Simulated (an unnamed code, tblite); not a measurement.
# Mn(bpy)Br2 (C10H8Br2MnN2): charged states by level of theory, part 2 of 3

What does removing or adding an electron cost or gain for Mn(bpy)Br2 (C10H8Br2MnN2)? Each charged state is run at several levels.

unnamed code, Gaussian basis; as each input shows. The steps go on from the part before.

## Step 16: Relaxing the charge -1 quintet

in.yaml reads:

```yaml
crystal:
  periodic: [false, false, false]
  atoms:
    - {symbol: Mn, position_ang: [-2.062506, -0.003873, -1.456242]}
    - {symbol: N, position_ang: [-1.428908, -0.116753, 0.612442]}
    - {symbol: C, position_ang: [-2.290073, -0.064550, 1.646662]}
    - {symbol: C, position_ang: [-1.862753, 0.086397, 2.969250]}
    - {symbol: C, position_ang: [-0.486598, 0.218116, 3.219317]}
    - {symbol: C, position_ang: [0.406345, 0.193454, 2.143398]}
    - {symbol: C, position_ang: [-0.094734, 0.017980, 0.838792]}
    - {symbol: C, position_ang: [0.758787, -0.017551, -0.369770]}
    - {symbol: C, position_ang: [2.156385, -0.188735, -0.333712]}
    - {symbol: C, position_ang: [2.871655, -0.213207, -1.535110]}
    - {symbol: C, position_ang: [2.175208, -0.085635, -2.748524]}
    - {symbol: C, position_ang: [0.785358, 0.060747, -2.709042]}
    - {symbol: N, position_ang: [0.098676, 0.112864, -1.551590]}
    - {symbol: H, position_ang: [-3.359214, -0.128163, 1.387521]}
    - {symbol: H, position_ang: [-2.599439, 0.109547, 3.784607]}
    - {symbol: H, position_ang: [-0.114001, 0.355757, 4.245187]}
    - {symbol: H, position_ang: [1.483155, 0.330513, 2.311773]}
    - {symbol: H, position_ang: [2.675676, -0.322465, 0.624997]}
    - {symbol: H, position_ang: [3.963508, -0.347312, -1.526989]}
    - {symbol: H, position_ang: [2.697171, -0.108810, -3.715516]}
    - {symbol: H, position_ang: [0.183342, 0.121263, -3.630014]}
    - {symbol: Br, position_ang: [-3.592515, 1.821319, -1.237916]}
    - {symbol: Br, position_ang: [-2.364516, -1.830894, -2.969530]}
basis:
  gaussian: {orbitals: def2-SVP}
total_charge: -1
magnetization: {spin_polarized: true, initial_magnetization: 4}
hamiltonian: {xc: pbe, dispersion: d4}
scf: {lower_state_search: "off"}
output: {orbitals: {seedname: orbitals}}
relax: {f_tol: 0.03, max_steps: 70}
```

On the command line:

```bash
> dft run in.yaml --threads 2 --pin off --events-out ev --progress --plain --max-ram 32768MiB --backend cuda --devices 0, --max-vram 18GiB
```

Standard output:

```text
Functional definition: PBE
  name "PBE"
  cite "Perdew, Burke & Ernzerhof, Phys. Rev. Lett. 77, 3865 (1996) doi:10.1103/PhysRevLett.77.3865"
  parent pbe
  parameter kappa = 0.804
  parameter beta = 0.06672455060314922
  exchange = pbe_x(kappa = kappa, mu = beta*pi^2/3)
  correlation = pbe_c(beta = beta)
these checks for a lower state are left out or cut short: stability, starts, cluster_reference, orbital_swaps, neighbouring_geometries, increment
3505 factors; their error is unknown
mean field evaluation 1: about -184807.6685 eV, gradient 5.6e1 eV
mean field evaluation 2: about -184566.6917 eV, gradient 1.5e2 eV
mean field evaluation 4: about -184535.7278 eV, gradient 2.3e2 eV
mean field evaluation 8: about -184824.1018 eV, gradient 2.6e0 eV
mean field evaluation 16: about -184825.1127 eV, gradient 1.4e-4 eV
mean field -184825.11271821 eV, -6792.1976134332 hartree, gradient 2.3e-6 eV, S^2 6.783398; 0 other end points of the search recorded, 0 dependent functions left out
the calculation of the forces begins
reference -184825.11278479 eV, -6792.1976158799 hartree; 91, 87 occupied and 212, 216 virtual orbitals, 3505 factors
relax step   1: F+E_penalty+E_count = -184826.17509711 eV  Δ(F+E_penalty+E_count) = +0.000e0 eV  max|allowed force component| = 1.954e0 eV/Å  Δτ_max = 0.0000 Å  (68 SCF iters, accepted)
these checks for a lower state are left out or cut short: stability, starts, cluster_reference, orbital_swaps, neighbouring_geometries, increment
3505 factors; their error is unknown
mean field -184825.26153914 eV, -6792.2030825017 hartree, gradient 2.0e-6 eV, S^2 6.783057; 0 other end points of the search recorded, 0 dependent functions left out
the calculation of the forces begins
reference -184825.26160546 eV, -6792.2030849389 hartree; 91, 87 occupied and 212, 216 virtual orbitals, 3505 factors
relax step   2: F+E_penalty+E_count = -184826.31247193 eV  Δ(F+E_penalty+E_count) = -1.374e-1 eV  max|allowed force component| = 1.040e0 eV/Å  Δτ_max = 0.1033 Å  (30 SCF iters, accepted)
these checks for a lower state are left out or cut short: stability, starts, cluster_reference, orbital_swaps, neighbouring_geometries, increment
3505 factors; their error is unknown
mean field evaluation 32: about -184825.3055 eV, gradient 3.1e-3 eV
mean field -184825.30552608 eV, -6792.2046989919 hartree, gradient 1.9e-6 eV, S^2 6.750838; 0 other end points of the search recorded, 0 dependent functions left out
the calculation of the forces begins
reference -184825.30559215 eV, -6792.2047014196 hartree; 91, 87 occupied and 212, 216 virtual orbitals, 3505 factors
relax step   3: F+E_penalty+E_count = -184826.35580757 eV  Δ(F+E_penalty+E_count) = -4.334e-2 eV  max|allowed force component| = 6.815e-2 eV/Å  Δτ_max = 0.0731 Å  (29 SCF iters, accepted)
these checks for a lower state are left out or cut short: stability, starts, cluster_reference, orbital_swaps, neighbouring_geometries, increment
3505 factors; their error is unknown
mean field -184825.30782546 eV, -6792.2047834926 hartree, gradient 1.7e-6 eV, S^2 6.746744; 0 other end points of the search recorded, 0 dependent functions left out
the calculation of the forces begins
reference -184825.30789149 eV, -6792.2047859191 hartree; 91, 87 occupied and 212, 216 virtual orbitals, 3505 factors
relax step   4: F+E_penalty+E_count = -184826.35942885 eV  Δ(F+E_penalty+E_count) = -3.621e-3 eV  max|allowed force component| = 7.316e-2 eV/Å  Δτ_max = 0.0353 Å  (25 SCF iters, accepted)
these checks for a lower state are left out or cut short: stability, starts, cluster_reference, orbital_swaps, neighbouring_geometries, increment
3505 factors; their error is unknown
mean field -184825.31066853 eV, -6792.2048879734 hartree, gradient 2.1e-6 eV, S^2 6.749300; 0 other end points of the search recorded, 0 dependent functions left out
the calculation of the forces begins
reference -184825.31073451 eV, -6792.2048903979 hartree; 91, 87 occupied and 212, 216 virtual orbitals, 3505 factors
relax step   5: F+E_penalty+E_count = -184826.36188452 eV  Δ(F+E_penalty+E_count) = -2.456e-3 eV  max|allowed force component| = 5.455e-2 eV/Å  Δτ_max = 0.0480 Å  (25 SCF iters, accepted)
these checks for a lower state are left out or cut short: stability, starts, cluster_reference, orbital_swaps, neighbouring_geometries, increment
3505 factors; their error is unknown
mean field -184825.31437539 eV, -6792.2050241981 hartree, gradient 1.6e-6 eV, S^2 6.758707; 0 other end points of the search recorded, 0 dependent functions left out
the calculation of the forces begins
reference -184825.31444120 eV, -6792.2050266165 hartree; 91, 87 occupied and 212, 216 virtual orbitals, 3505 factors
relax step   6: F+E_penalty+E_count = -184826.36386294 eV  Δ(F+E_penalty+E_count) = -1.978e-3 eV  max|allowed force component| = 4.359e-2 eV/Å  Δτ_max = 0.0949 Å  (29 SCF iters, accepted)
these checks for a lower state are left out or cut short: stability, starts, cluster_reference, orbital_swaps, neighbouring_geometries, increment
3505 factors; their error is unknown
mean field evaluation 64: about -184825.3167 eV, gradient 2.5e-3 eV
mean field -184825.31672309 eV, -6792.2051104741 hartree, gradient 1.5e-6 eV, S^2 6.765190; 0 other end points of the search recorded, 0 dependent functions left out
the calculation of the forces begins
reference -184825.31678870 eV, -6792.2051128854 hartree; 91, 87 occupied and 212, 216 virtual orbitals, 3505 factors
relax step   7: F+E_penalty+E_count = -184826.36451175 eV  Δ(F+E_penalty+E_count) = -6.488e-4 eV  max|allowed force component| = 2.312e-2 eV/Å  Δτ_max = 0.0670 Å  (29 SCF iters, accepted)
these checks for a lower state are left out or cut short: stability, starts, cluster_reference, orbital_swaps, neighbouring_geometries, increment
3505 factors; their error is unknown
mean field -184825.31663916 eV, -6792.2051073899 hartree, gradient 2.3e-6 eV, S^2 6.769920; 0 other end points of the search recorded, 0 dependent functions left out
the calculation of the forces begins
reference -184825.31670473 eV, -6792.2051097994 hartree; 91, 87 occupied and 212, 216 virtual orbitals, 3505 factors
relax step   8: F+E_penalty+E_count = -184826.36454176 eV  Δ(F+E_penalty+E_count) = -3.001e-5 eV  max|allowed force component| = 1.199e-2 eV/Å  Δτ_max = 0.0361 Å  (26 SCF iters, accepted)
Total energy: -184826.36460733 eV, -6792.2436195099 hartree
Atom 0 at    -2.021570    -0.003764    -1.427576 Å, force    -0.003970     0.000082    -0.002723 eV/Å
Atom 1 at    -1.445639    -0.047121     0.596078 Å, force     0.007626    -0.006165     0.010191 eV/Å
Atom 2 at    -2.291400     0.012488     1.648775 Å, force     0.005826    -0.005279    -0.005376 eV/Å
Atom 3 at    -1.875377     0.075911     2.974313 Å, force     0.006693     0.001642     0.001106 eV/Å
Atom 4 at    -0.471997     0.098450     3.235993 Å, force    -0.007370    -0.000096     0.002008 eV/Å
Atom 5 at     0.411650     0.070549     2.167816 Å, force     0.008101     0.001586    -0.005113 eV/Å
Atom 6 at    -0.072071     0.003385     0.829780 Å, force    -0.006396     0.002208     0.000395 eV/Å
Atom 7 at     0.757883    -0.002013    -0.345508 Å, force    -0.001829    -0.002275    -0.006053 eV/Å
Atom 8 at     2.180805    -0.065679    -0.337138 Å, force    -0.002028    -0.001477     0.009302 eV/Å
Atom 9 at     2.891915    -0.093971    -1.527153 Å, force    -0.000623     0.000052    -0.007516 eV/Å
Atom 10 at     2.175798    -0.075418    -2.762178 Å, force     0.003246    -0.001652     0.005867 eV/Å
Atom 11 at     0.787308    -0.015295    -2.710924 Å, force    -0.002870     0.005601     0.007481 eV/Å
Atom 12 at     0.078038     0.044673    -1.561848 Å, force     0.011992     0.005894     0.003665 eV/Å
Atom 13 at    -3.363987     0.016924     1.387797 Å, force    -0.000932     0.003513     0.004563 eV/Å
Atom 14 at    -2.615296     0.113367     3.786728 Å, force    -0.000437    -0.000425     0.000013 eV/Å
Atom 15 at    -0.094469     0.152784     4.269215 Å, force    -0.001710     0.000390    -0.005035 eV/Å
Atom 16 at     1.496388     0.114454     2.347477 Å, force    -0.007982     0.000240     0.002328 eV/Å
Atom 17 at     2.713085    -0.106550     0.625082 Å, force    -0.000451    -0.000266    -0.008262 eV/Å
Atom 18 at     3.992031    -0.145582    -1.516915 Å, force    -0.005258    -0.000422     0.000073 eV/Å
Atom 19 at     2.693978    -0.113362    -3.731172 Å, force    -0.000115     0.000435    -0.000445 eV/Å
Atom 20 at     0.182588    -0.022830    -3.634399 Å, force     0.003810    -0.003610    -0.002680 eV/Å
Atom 21 at    -3.472735     1.968596    -1.570477 Å, force    -0.000089    -0.009368    -0.005580 eV/Å
Atom 22 at    -2.636917    -1.979988    -2.743775 Å, force    -0.005230     0.009392     0.001790 eV/Å
Dipole moment:     0.930277     0.001718     0.656885 e Å
Checks for a lower state left out: stability, starts, cluster_reference, orbital_swaps, neighbouring_geometries, increment
```

Run time: 36 s. Hardware: 1 × H100 (card shared with other runs) with 2 threads of AMD EPYC 7R13, shared host.

Step by step:

```
step  energy from step 1 (eV)  largest force component (eV/Å)
   1                   0.0000                          1.9545
   2                  -0.1374                          1.0402
   3                  -0.1807                          0.0681
   4                  -0.1843                          0.0732
   5                  -0.1868                          0.0546
   6                  -0.1888                          0.0436
   7                  -0.1894                          0.0231
   8                  -0.1894                          0.0120
```

The force was under the threshold of 0.03 eV/Å already at step 7, but the program went on to step 8.

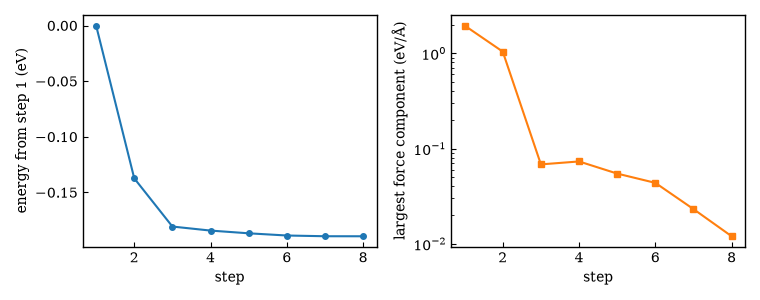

Energy and largest force along the relaxation.

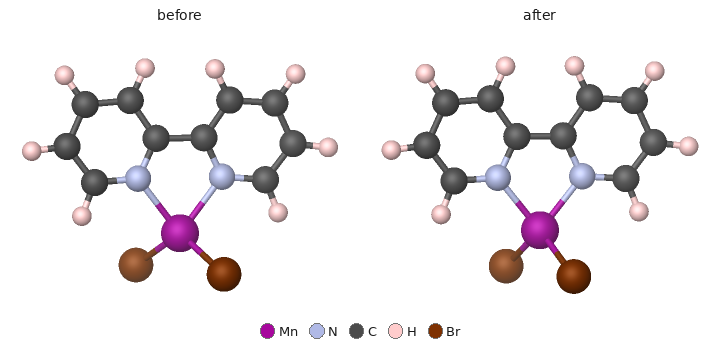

The geometry before (left) and after (right).

Distances of close pairs at the start and the end, largest changes first:

```
    bond  before (Å)  after (Å)  change (Å)
  Mn1–N2       2.166      2.104      -0.062
 Mn1–N13       2.166      2.104      -0.062
Mn1–Br23       2.391      2.453      +0.061
Mn1–Br22       2.392      2.453      +0.061
   C7–C8       1.480      1.439      -0.041
   N2–C7       1.360      1.394      +0.034
  C8–N13       1.360      1.394      +0.034
   C4–C5       1.405      1.428      +0.023
```

## Step 17: Charge -1 quintet, PBE0-D4/def2-TZVP

in.yaml reads:

```yaml
crystal:
  periodic: [false, false, false]
  atoms:
    - {symbol: Mn, position_ang: [-2.021570, -0.003764, -1.427576]}
    - {symbol: N, position_ang: [-1.445639, -0.047121, 0.596078]}
    - {symbol: C, position_ang: [-2.291400, 0.012488, 1.648775]}
    - {symbol: C, position_ang: [-1.875377, 0.075911, 2.974313]}
    - {symbol: C, position_ang: [-0.471997, 0.098450, 3.235993]}
    - {symbol: C, position_ang: [0.411650, 0.070549, 2.167816]}
    - {symbol: C, position_ang: [-0.072071, 0.003385, 0.829780]}
    - {symbol: C, position_ang: [0.757883, -0.002013, -0.345508]}
    - {symbol: C, position_ang: [2.180805, -0.065679, -0.337138]}
    - {symbol: C, position_ang: [2.891915, -0.093971, -1.527153]}
    - {symbol: C, position_ang: [2.175798, -0.075418, -2.762178]}
    - {symbol: C, position_ang: [0.787308, -0.015295, -2.710924]}
    - {symbol: N, position_ang: [0.078038, 0.044673, -1.561848]}
    - {symbol: H, position_ang: [-3.363987, 0.016924, 1.387797]}
    - {symbol: H, position_ang: [-2.615296, 0.113367, 3.786728]}
    - {symbol: H, position_ang: [-0.094469, 0.152784, 4.269215]}
    - {symbol: H, position_ang: [1.496388, 0.114454, 2.347477]}
    - {symbol: H, position_ang: [2.713085, -0.106550, 0.625082]}
    - {symbol: H, position_ang: [3.992031, -0.145582, -1.516915]}
    - {symbol: H, position_ang: [2.693978, -0.113362, -3.731172]}
    - {symbol: H, position_ang: [0.182588, -0.022830, -3.634399]}
    - {symbol: Br, position_ang: [-3.472735, 1.968596, -1.570477]}
    - {symbol: Br, position_ang: [-2.636917, -1.979988, -2.743775]}
basis:
  gaussian: {orbitals: def2-TZVP, fitting: {mean_field: def2-universal-jkfit}, initial_orbitals: start.molden}
total_charge: -1
magnetization: {spin_polarized: true, initial_magnetization: 4}
hamiltonian: {xc: pbe0, dispersion: d4}
scf: {omitted_lower_state_checks: [starts]}
output: {orbitals: {seedname: orbitals}}
```

The command is unchanged.

Standard output (excerpt; [...] marks lines left out):

```text
Functional definition: PBE0
  name "PBE0"
  cite "Adamo & Barone, J. Chem. Phys. 110, 6158 (1999) doi:10.1063/1.478522"
  cite "Perdew, Burke & Ernzerhof, Phys. Rev. Lett. 77, 3865 (1996) doi:10.1103/PhysRevLett.77.3865"
  parent pbe
[...]
1844 factors; integrals over basis functions are off by at most 3.9e-1 eV
[...]
mean field -184867.38248028 eV, -6793.7509985379 hartree, gradient 2.2e-5 eV, S^2 6.942164; 0 other end points of the search recorded, 0 dependent functions left out
reference -184867.38252710 eV, -6793.7510002585 hartree; 91, 87 occupied and 470, 474 virtual orbitals, 1844 factors
Total energy: -184868.29619840 eV, -6793.7845770592 hartree
Checks for a lower state left out: starts
```

Run time: 12 s. Hardware: 1 × H100 (card shared with other runs) with 2 threads of AMD EPYC 7R13, shared host; peak host memory 1.1 GiB.

HOMO -0.77 eV, LUMO 1.31 eV (over both spins); ⟨S²⟩ 6.942 (pure: 6.00). Doubts: spin contamination.

## Step 18: Charge -1 quintet, PBE-D4/def2-TZVP

Edit in.yaml of step 17 so:

```diff
@@ -30,3 +30,3 @@
 magnetization: {spin_polarized: true, initial_magnetization: 4}
-hamiltonian: {xc: pbe0, dispersion: d4}
+hamiltonian: {xc: pbe, dispersion: d4}
 scf: {omitted_lower_state_checks: [starts]}
```

The command is unchanged.

Standard output (excerpt; [...] marks lines left out):

```text
Functional definition: PBE
  name "PBE"
  cite "Perdew, Burke & Ernzerhof, Phys. Rev. Lett. 77, 3865 (1996) doi:10.1103/PhysRevLett.77.3865"
  parent pbe
[...]
1844 factors; integrals over basis functions are off by at most 3.9e-1 eV
[...]
mean field -184860.98926681 eV, -6793.5160522762 hartree, gradient 2.4e-5 eV, S^2 6.753238; 0 other end points of the search recorded, 0 dependent functions left out
reference -184860.98933117 eV, -6793.5160546414 hartree; 91, 87 occupied and 470, 474 virtual orbitals, 1844 factors
Total energy: -184862.03723386 eV, -6793.5545643551 hartree
Checks for a lower state left out: starts
```

Run time: 8 s. Hardware: 1 × H100 (card shared with other runs) with 2 threads of AMD EPYC 7R13, shared host; peak host memory 1.1 GiB.

From the report: HOMO -0.06 eV, LUMO 0.54 eV (over both spins); ⟨S²⟩ 6.753 (pure: 6.00). Doubts: spin contamination.

## Step 19: Adiabatic electron affinity

Starting state less charged state (positive: the electron is bound), sextet to quintet; the starting state's energies are those of its earlier runs.

```
             level  adiabatic electron affinity (eV)  time
 PBE-D4/def2-TZVP†                             +1.94  15 s
PBE0-D4/def2-TZVP†                             +1.88  23 s
```

Times add the two runs; a level without a time comes out of a correlated run. † marks a level with a doubtful state (flagged, unstable, out of aufbau order, or strongly spin-contaminated); such levels are left out of the summary.

## Step 20: Charge +1 septet at the fixed geometry, PBE0-D4/def2-TZVP

in.yaml reads:

```yaml
crystal:
  periodic: [false, false, false]
  atoms:
    - {symbol: Mn, position_ang: [-2.062506, -0.003873, -1.456242]}
    - {symbol: N, position_ang: [-1.428908, -0.116753, 0.612442]}
    - {symbol: C, position_ang: [-2.290073, -0.064550, 1.646662]}
    - {symbol: C, position_ang: [-1.862753, 0.086397, 2.969250]}
    - {symbol: C, position_ang: [-0.486598, 0.218116, 3.219317]}
    - {symbol: C, position_ang: [0.406345, 0.193454, 2.143398]}
    - {symbol: C, position_ang: [-0.094734, 0.017980, 0.838792]}
    - {symbol: C, position_ang: [0.758787, -0.017551, -0.369770]}
    - {symbol: C, position_ang: [2.156385, -0.188735, -0.333712]}
    - {symbol: C, position_ang: [2.871655, -0.213207, -1.535110]}
    - {symbol: C, position_ang: [2.175208, -0.085635, -2.748524]}
    - {symbol: C, position_ang: [0.785358, 0.060747, -2.709042]}
    - {symbol: N, position_ang: [0.098676, 0.112864, -1.551590]}
    - {symbol: H, position_ang: [-3.359214, -0.128163, 1.387521]}
    - {symbol: H, position_ang: [-2.599439, 0.109547, 3.784607]}
    - {symbol: H, position_ang: [-0.114001, 0.355757, 4.245187]}
    - {symbol: H, position_ang: [1.483155, 0.330513, 2.311773]}
    - {symbol: H, position_ang: [2.675676, -0.322465, 0.624997]}
    - {symbol: H, position_ang: [3.963508, -0.347312, -1.526989]}
    - {symbol: H, position_ang: [2.697171, -0.108810, -3.715516]}
    - {symbol: H, position_ang: [0.183342, 0.121263, -3.630014]}
    - {symbol: Br, position_ang: [-3.592515, 1.821319, -1.237916]}
    - {symbol: Br, position_ang: [-2.364516, -1.830894, -2.969530]}
basis:
  gaussian: {orbitals: def2-TZVP, fitting: {mean_field: def2-universal-jkfit}}
total_charge: 1
magnetization: {spin_polarized: true, initial_magnetization: 6}
hamiltonian: {xc: pbe0, dispersion: d4}
scf: {omitted_lower_state_checks: [starts]}
output: {orbitals: {seedname: orbitals}}
```

The command is unchanged.

Standard output (excerpt; [...] marks lines left out):

```text
Functional definition: PBE0
  name "PBE0"
  cite "Adamo & Barone, J. Chem. Phys. 110, 6158 (1999) doi:10.1063/1.478522"
  cite "Perdew, Burke & Ernzerhof, Phys. Rev. Lett. 77, 3865 (1996) doi:10.1103/PhysRevLett.77.3865"
  parent pbe
[...]
1844 factors; integrals over basis functions are off by at most 3.9e-1 eV
[...]
mean field -184857.15066264 eV, -6793.3749861749 hartree, gradient 9.8e-6 eV, S^2 12.014124; 0 other end points of the search recorded, 0 dependent functions left out
reference -184857.15070951 eV, -6793.3749878976 hartree; 91, 85 occupied and 470, 476 virtual orbitals, 1844 factors
Total energy: -184858.01611342 eV, -6793.4067909045 hartree
Checks for a lower state left out: starts
```

Run time: 18 s. Hardware: 1 × H100 (card shared with other runs) with 2 threads of AMD EPYC 7R13, shared host; peak host memory 1.2 GiB.

HOMO -10.92 eV, LUMO -10.08 eV (over both spins); ⟨S²⟩ 12.014 (pure: 12.00).

## Step 21: Charge +1 septet at the fixed geometry, PBE-D4/def2-TZVP

Edit in.yaml of step 20 so:

```diff
@@ -27,6 +27,6 @@
 basis:
-  gaussian: {orbitals: def2-TZVP, fitting: {mean_field: def2-universal-jkfit}}
+  gaussian: {orbitals: def2-TZVP, fitting: {mean_field: def2-universal-jkfit}, initial_orbitals: start.molden}
 total_charge: 1
 magnetization: {spin_polarized: true, initial_magnetization: 6}
-hamiltonian: {xc: pbe0, dispersion: d4}
+hamiltonian: {xc: pbe, dispersion: d4}
 scf: {omitted_lower_state_checks: [starts]}
```

Same command.

Standard output (excerpt; [...] marks lines left out):

```text
Functional definition: PBE
  name "PBE"
  cite "Perdew, Burke & Ernzerhof, Phys. Rev. Lett. 77, 3865 (1996) doi:10.1103/PhysRevLett.77.3865"
  parent pbe
[...]
1844 factors; integrals over basis functions are off by at most 3.9e-1 eV
[...]
mean field -184851.00019764 eV, -6793.1489607552 hartree, gradient 1.2e-5 eV, S^2 12.011350; 0 other end points of the search recorded, 0 dependent functions left out
reference -184851.00025982 eV, -6793.1489630403 hartree; 91, 85 occupied and 470, 476 virtual orbitals, 1844 factors
Total energy: -184851.99317151 eV, -6793.1854518719 hartree
Checks for a lower state left out: starts
```

It took 11 s on 1 × H100 (card shared with other runs) with 2 threads of AMD EPYC 7R13, shared host; peak host memory 1.1 GiB.

Report: HOMO -8.91 eV, LUMO -10.35 eV (over both spins; with the spin held, an empty level of the minority spin lies below the top filled one); ⟨S²⟩ 12.011 (pure: 12.00).

(Continued in part 3 of 3.)
